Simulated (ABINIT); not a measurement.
# W: Eliashberg function

Tungsten (W) in the cubic space group Im3̄m; a = 3.184 Å. Computed with PBE in ABINIT: phonons by linear response on 6 × 6 × 6 wavevectors, at the computed lattice constants.

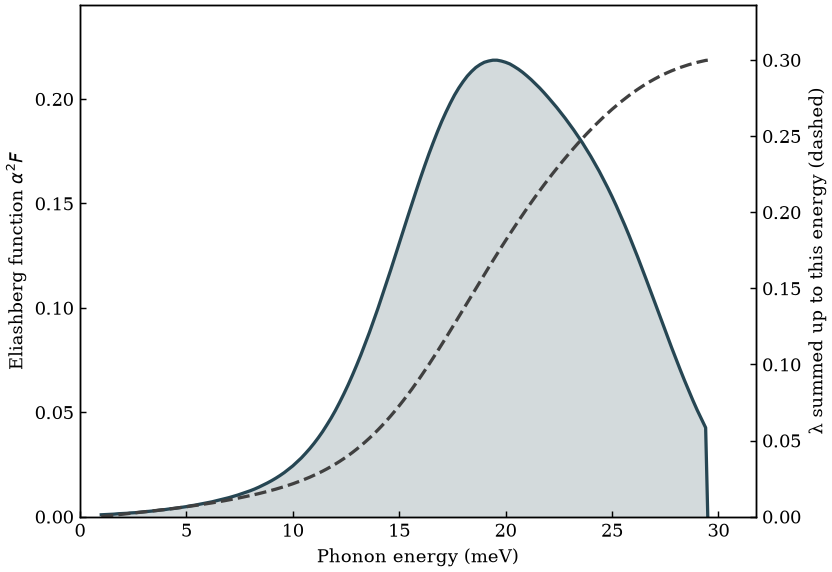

α²F counts the phonons at each energy, weighted by how strongly they scatter electrons at the Fermi level; λ is twice the integral of α²F(ω)/ω. The dashed line ends at λ = 0.29. Half of it comes from phonons under 18.6 meV. The logarithmic mean of the phonon energies, weighted by the coupling, is 17.2 meV.

Spin–orbit coupling is left out; with W in the crystal it can change these values noticeably.

Wall times in the study that this comes from, which may hold more runs than are used here (ABINIT, PBE, W, 1 atom, cutoff 31 Ha), all on 16 MPI ranks of Arm Neoverse V2, shared host:

| run | k-mesh | q-mesh | wall time |
| --- | --- | --- | --- |
| single point | 12×12×12 | – | 3.5 s |
| phonons by linear response | 12×12×12 | 6×6×6 | 18 min |
| electron-phonon coupling | 24×24×24 | 6×6×6 | 29 s |

Each time is that of one step. Some steps read the files of earlier runs, which need not all be listed here.
